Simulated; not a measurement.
# Run report: Si3N2H10, geometry relaxation (part 1 of 2)

- system: Si3N2H10
- method: RKS PBE0-D4/def2-TZVP

Figures and captions count atoms from 1; the log counts them from 0 in places.

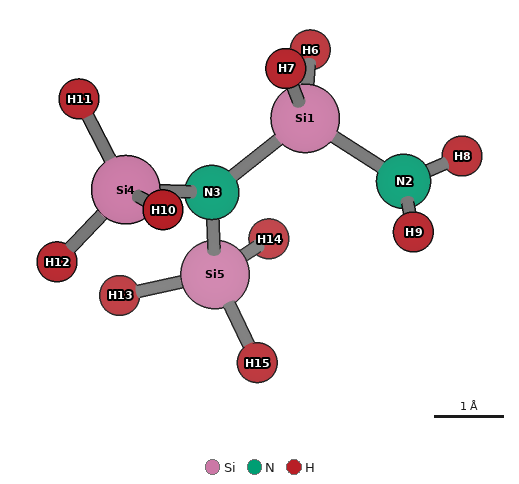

**Figure 1.** The structure as given in the input (ball-and-stick view, seen at a tilt; atoms are numbered from 1 in the order of the input). Bond lengths as drawn: H–N 1.01 to 1.02 Å, H–Si 1.48 to 1.50 Å and N–Si 1.70 to 1.74 Å.

## Input file
```yaml
crystal:
  periodic: [false, false, false]
  atoms:
    - {symbol: Si, position_ang: [-1.691357, 0.288473, -0.057073]}
    - {symbol: N, position_ang: [-1.076443, 1.441914, -1.142480]}
    - {symbol: N, position_ang: [-0.494762, -0.955511, 0.170768]}
    - {symbol: Si, position_ang: [0.004291, -1.356577, 1.776886]}
    - {symbol: Si, position_ang: [0.276196, -1.616257, -1.235536]}
    - {symbol: H, position_ang: [-2.952578, -0.233418, -0.646802]}
    - {symbol: H, position_ang: [-1.976099, 0.755113, 1.334778]}
    - {symbol: H, position_ang: [-1.672436, 1.948160, -1.774144]}
    - {symbol: H, position_ang: [-0.211890, 1.924020, -0.908706]}
    - {symbol: H, position_ang: [0.569968, -0.168808, 2.480312]}
    - {symbol: H, position_ang: [-1.116206, -1.874346, 2.605075]}
    - {symbol: H, position_ang: [1.067436, -2.392977, 1.691718]}
    - {symbol: H, position_ang: [0.669263, -3.024661, -0.964954]}
    - {symbol: H, position_ang: [-0.662660, -1.576099, -2.384195]}
    - {symbol: H, position_ang: [1.514508, -0.874390, -1.609405]}
basis:
  gaussian: {orbitals: def2-TZVP}
hamiltonian: {xc: pbe0, dispersion: d4}
relax: {f_tol: 0.005, max_steps: 200}
```

Run on 4 CPU threads and a GPU, shared host.

Launch command:
```bash
dft run in.yaml --threads 4 --pin off --events-out ev --progress --plain --max-ram 66560MiB --backend cuda --devices 0, --max-vram 37GiB
```

## What the program printed
```
Functional definition: PBE0
  name "PBE0"
  cite "Adamo & Barone, J. Chem. Phys. 110, 6158 (1999) doi:10.1063/1.478522"
  cite "Perdew, Burke & Ernzerhof, Phys. Rev. Lett. 77, 3865 (1996) doi:10.1103/PhysRevLett.77.3865"
  parent pbe
  parameter a = 0.25
  parameter kappa = 0.804
  parameter beta = 0.06672455060314922
  exchange = (1 - a)*pbe_x(kappa = kappa, mu = beta*pi^2/3) + a*exact_x
  correlation = pbe_c(beta = beta)
1554 factors; their error is unknown
mean field evaluation 1: about -26755.3204 eV, gradient 7.9e1 eV
mean field evaluation 2: about -26736.1003 eV, gradient 1.2e2 eV
mean field evaluation 4: about -26766.5163 eV, gradient 7.9e0 eV
mean field evaluation 8: about -26766.6380 eV, gradient 4.8e-2 eV
mean field evaluation 16: about -26766.7426 eV, gradient 2.5e-5 eV
mean field -26766.74262223 eV, -983.6596482173 hartree, gradient 2.5e-5 eV, S^2 0.000000; 0 other end points of the search recorded, 0 dependent functions left out
the calculation of the forces begins
reference -26766.74266286 eV, -983.6596497101 hartree; 33, 33 occupied and 200, 200 virtual orbitals, 1554 factors
relax step   1: F+E_penalty+E_count = -26767.10568888 eV  Δ(F+E_penalty+E_count) = +0.000e0 eV  max|allowed force component| = 4.571e-1 eV/Å  Δτ_max = 0.0000 Å  (27 SCF iters, accepted)
these checks for a lower state are left out or cut short: starts, cluster_reference, orbital_swaps, neighbouring_geometries, increment
1554 factors; their error is unknown
mean field -26766.75445601 eV, -983.6600831005 hartree, gradient 8.5e-6 eV, S^2 0.000000; 0 other end points of the search recorded, 0 dependent functions left out
[... from here on the field's lines of each further geometry are left out, up to the last ...]
relax step   2: F+E_penalty+E_count = -26767.11708381 eV  Δ(F+E_penalty+E_count) = -1.139e-2 eV  max|allowed force component| = 2.397e-1 eV/Å  Δτ_max = 0.0373 Å  (31 SCF iters, accepted)
relax step   3: F+E_penalty+E_count = -26767.12213998 eV  Δ(F+E_penalty+E_count) = -5.056e-3 eV  max|allowed force component| = 6.257e-2 eV/Å  Δτ_max = 0.0548 Å  (31 SCF iters, accepted)
relax step   4: F+E_penalty+E_count = -26767.12311510 eV  Δ(F+E_penalty+E_count) = -9.751e-4 eV  max|allowed force component| = 1.037e-1 eV/Å  Δτ_max = 0.1061 Å  (30 SCF iters, accepted)
relax step   5: F+E_penalty+E_count = -26767.12434645 eV  Δ(F+E_penalty+E_count) = -1.231e-3 eV  max|allowed force component| = 8.459e-2 eV/Å  Δτ_max = 0.0307 Å  (31 SCF iters, accepted)
relax step   6: F+E_penalty+E_count = -26767.12404610 eV  Δ(F+E_penalty+E_count) = +3.003e-4 eV  max|allowed force component| = 1.281e-1 eV/Å  Δτ_max = 0.0365 Å  (31 SCF iters, rejected (line search))
relax step   7: F+E_penalty+E_count = -26767.12525223 eV  Δ(F+E_penalty+E_count) = -9.058e-4 eV  max|allowed force component| = 8.944e-3 eV/Å  Δτ_max = 0.0176 Å  (31 SCF iters, accepted)
relax step   8: F+E_penalty+E_count = -26767.12539059 eV  Δ(F+E_penalty+E_count) = -1.384e-4 eV  max|allowed force component| = 8.216e-3 eV/Å  Δτ_max = 0.0190 Å  (31 SCF iters, accepted)
relax step   9: F+E_penalty+E_count = -26767.12556398 eV  Δ(F+E_penalty+E_count) = -1.734e-4 eV  max|allowed force component| = 2.874e-2 eV/Å  Δτ_max = 0.0462 Å  (30 SCF iters, accepted)
relax step  10: F+E_penalty+E_count = -26767.12567500 eV  Δ(F+E_penalty+E_count) = -1.110e-4 eV  max|allowed force component| = 1.484e-2 eV/Å  Δτ_max = 0.0305 Å  (31 SCF iters, accepted)
relax step  11: F+E_penalty+E_count = -26767.12574995 eV  Δ(F+E_penalty+E_count) = -7.495e-5 eV  max|allowed force component| = 1.309e-2 eV/Å  Δτ_max = 0.0329 Å  (31 SCF iters, accepted)
relax step  12: F+E_penalty+E_count = -26767.12579683 eV  Δ(F+E_penalty+E_count) = -4.688e-5 eV  max|allowed force component| = 9.612e-3 eV/Å  Δτ_max = 0.0050 Å  (23 SCF iters, accepted)
the calculation of the forces begins
reference -26766.76516829 eV, -983.6604767696 hartree; 33, 33 occupied and 200, 200 virtual orbitals, 1554 factors
relax step  13: F+E_penalty+E_count = -26767.12580994 eV  Δ(F+E_penalty+E_count) = -1.311e-5 eV  max|allowed force component| = 3.603e-3 eV/Å  Δτ_max = 0.0028 Å  (24 SCF iters, accepted)
```

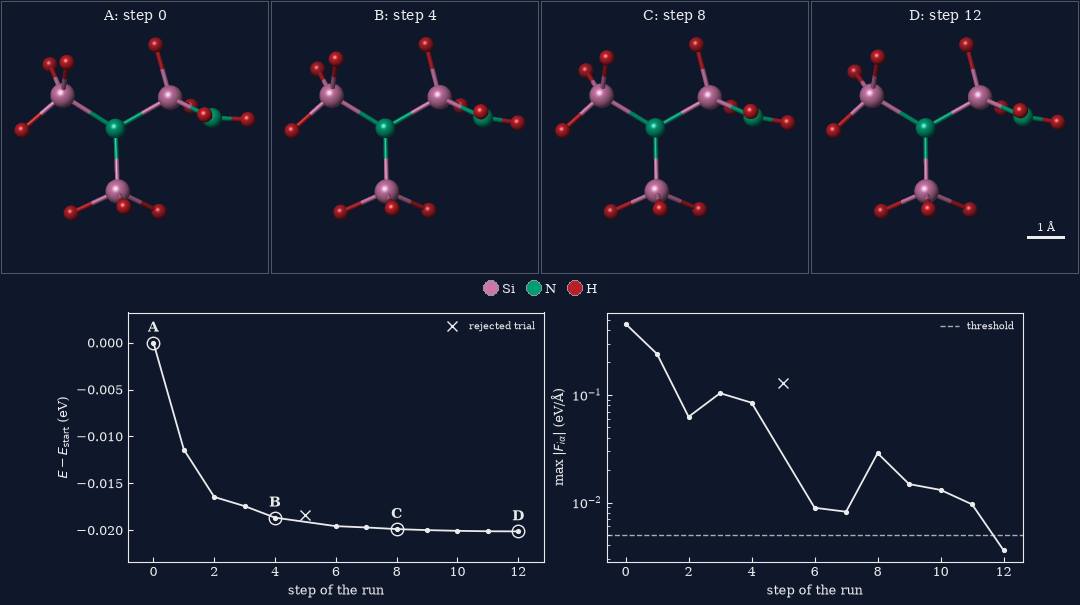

**Figure 2.** Frames of the relaxation (ball-and-stick view, seen on its broad side) above the curves, on which the letters mark them (the first geometry is step 0 here and step 1 in the log).

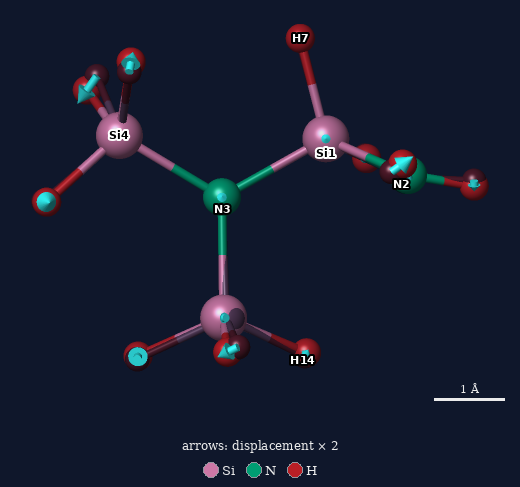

**Figure 3.** Start (faint) and end (solid) with the displacements as teal arrows, magnified 2 times (ball-and-stick view, seen on its broad side). The two geometries are laid on each other by the best rigid fit. H11 moves most after the best rigid fit: 0.25 Å. By element the largest moves are H 0.25 Å, N 0.07 Å, Si 0.06 Å. Distances before and after: N2–H9 1.017 → 1.006 Å, Si1–N2 1.699 → 1.708 Å, Si1–N3 1.741 → 1.732 Å, N3–Si4 1.729 → 1.734 Å. Among the angles that change: Si1–N2–H9 118.9° → 122.9°, N2–Si1–H6 107.0° → 104.8°. Over 12 geometry steps the energy falls by 0.020 eV. The largest force component goes from 0.46 to 0.0036 eV/Å. The line search rejected the trial step at point 5 (counted from 0) and went back. (Atoms are counted from 1 in the order of the input.)

```
1554 factors; their error is unknown
mean field -26766.76512764 eV, -983.6604752758 hartree, gradient 1.1e-5 eV, S^2 0.000000; 1 other end points of the search recorded, 0 dependent functions left out
the calculation of the forces begins
reference -26766.76516829 eV, -983.6604767696 hartree; 33, 33 occupied and 200, 200 virtual orbitals, 1554 factors
Total energy: -26767.12585059 eV, -983.6737315995 hartree
Atom 0 at    -1.656139     0.311796    -0.052108 Å, force    -0.000530     0.000590    -0.002697 eV/Å
Atom 1 at    -1.074426     1.505259    -1.127149 Å, force     0.002307    -0.001716     0.003603 eV/Å
Atom 2 at    -0.463211    -0.921816     0.182767 Å, force    -0.002370     0.002218    -0.000542 eV/Å
Atom 3 at     0.037943    -1.360641     1.783888 Å, force     0.001408    -0.003091     0.002441 eV/Å
Atom 4 at     0.252992    -1.665776    -1.215243 Å, force     0.001106    -0.000596    -0.002924 eV/Å
Atom 5 at    -2.895080    -0.203084    -0.689888 Å, force     0.000001    -0.000198    -0.000118 eV/Å
Atom 6 at    -1.966713     0.792288     1.325147 Å, force     0.000440     0.000089     0.000171 eV/Å
Atom 7 at    -1.668574     1.897592    -1.837138 Å, force    -0.001592    -0.000938     0.000549 eV/Å
Atom 8 at    -0.293455     2.101816    -0.911390 Å, force    -0.000009     0.001604    -0.001207 eV/Å
Atom 9 at     0.404211    -0.154898     2.573382 Å, force    -0.000403    -0.001079    -0.000918 eV/Å
Atom 10 at    -1.023298    -2.091718     2.527180 Å, force     0.000646     0.001855    -0.000697 eV/Å
Atom 11 at     1.229101    -2.242988     1.664259 Å, force    -0.000834     0.001576    -0.000238 eV/Å
Atom 12 at     0.492143    -3.108048    -0.943870 Å, force     0.000213     0.001366     0.000030 eV/Å
Atom 13 at    -0.682220    -1.530695    -2.361631 Å, force    -0.000388    -0.000369     0.000927 eV/Å
Atom 14 at     1.553958    -1.044450    -1.581962 Å, force     0.000005    -0.001311     0.001620 eV/Å
Dipole moment:    -0.004997     0.318132    -0.139242 e Å
```

## Trajectory as extended XYZ (Å, eV, eV/Å), 13 frames, from step=1 to step=13
```
15
Properties=species:S:1:pos:R:3:forces:R:3 step=1 energy=-26767.10569
Si   -1.6914    0.2885   -0.0571   -0.0427  -0.4571   0.3198
N    -1.0764    1.4419   -1.1425    0.4483   0.1999   0.1094
N    -0.4948   -0.9555    0.1708   -0.1700   0.1863  -0.1130
Si    0.0043   -1.3566    1.7769    0.1251   0.0318   0.1683
Si    0.2762   -1.6163   -1.2355    0.1487  -0.0687  -0.0443
H    -2.9526   -0.2334   -0.6468    0.0256   0.0643  -0.0478
H    -1.9761    0.7551    1.3348   -0.0004   0.0519  -0.0577
H    -1.6724    1.9482   -1.7741    0.0924   0.0873  -0.0064
H    -0.2119    1.9240   -0.9087   -0.4359  -0.0503  -0.2647
H     0.5700   -0.1688    2.4803   -0.0355  -0.0319  -0.0269
H    -1.1162   -1.8743    2.6051   -0.0224  -0.0146  -0.0261
H     1.0674   -2.3930    1.6917   -0.0244  -0.0080  -0.0176
H     0.6693   -3.0247   -0.9650   -0.0268   0.0008  -0.0013
H    -0.6627   -1.5761   -2.3842   -0.0340   0.0079   0.0014
H     1.5145   -0.8744   -1.6094   -0.0479   0.0004   0.0068
15
Properties=species:S:1:pos:R:3:forces:R:3 step=2 energy=-26767.11708
Si   -1.6840    0.2843   -0.0519   -0.0108  -0.2397   0.1227
N    -1.0792    1.4476   -1.1401    0.1966   0.0561   0.0640
N    -0.4833   -0.9524    0.1728   -0.1429   0.1370  -0.0496
Si    0.0118   -1.3587    1.7809    0.0411  -0.0095   0.0908
Si    0.2825   -1.6242   -1.2327    0.0472  -0.0126  -0.0458
H    -2.9408   -0.2256   -0.6590    0.0100   0.0118  -0.0101
H    -1.9755    0.7679    1.3312    0.0072   0.0014  -0.0213
H    -1.6789    1.9439   -1.7761    0.0300   0.0406  -0.0084
H    -0.2349    1.9530   -0.9133   -0.1369   0.0436  -0.1376
H     0.5688   -0.1716    2.4878   -0.0077  -0.0229  -0.0029
H    -1.1175   -1.8825    2.5942   -0.0061  -0.0023  -0.0063
H     1.0667   -2.4023    1.6901    0.0010   0.0085  -0.0005
H     0.6631   -3.0354   -0.9606   -0.0031   0.0085   0.0025
H    -0.6662   -1.5805   -2.3743   -0.0139  -0.0005   0.0010
H     1.5147   -0.8788   -1.6128   -0.0116  -0.0201   0.0016
15
Properties=species:S:1:pos:R:3:forces:R:3 step=3 energy=-26767.12214
Si   -1.6742    0.2825   -0.0492   -0.0016   0.0568  -0.0593
N    -1.0795    1.4603   -1.1398    0.0020  -0.0588   0.0626
N    -0.4737   -0.9445    0.1749    0.0041  -0.0190   0.0196
Si    0.0141   -1.3639    1.7869    0.0010  -0.0021  -0.0162
Si    0.2830   -1.6284   -1.2331    0.0008   0.0024   0.0069
H    -2.9256   -0.2258   -0.6674   -0.0004  -0.0034  -0.0002
H    -1.9697    0.7695    1.3299   -0.0038  -0.0021   0.0078
H    -1.6851    1.9364   -1.7864   -0.0176  -0.0198   0.0042
H    -0.2591    2.0011   -0.9230    0.0206   0.0459  -0.0204
H     0.5676   -0.1848    2.5054   -0.0033   0.0086   0.0065
H    -1.1222   -1.8927    2.5877    0.0052  -0.0040  -0.0098
H     1.0712   -2.4044    1.6936   -0.0037  -0.0027  -0.0033
H     0.6572   -3.0395   -0.9551   -0.0084  -0.0062   0.0043
H    -0.6756   -1.5850   -2.3675    0.0050   0.0025   0.0070
H     1.5187   -0.8962   -1.6206    0.0000   0.0020  -0.0097
```

Cost: the PBE0-D4/def2-TZVP relaxation behind this (15 atoms in its input) needed 28 s (wall time) on one NVIDIA H100 GPU, with 4 threads of AMD EPYC 7R13. The machine and GPU were shared, so the time is rough. The program was a development build.
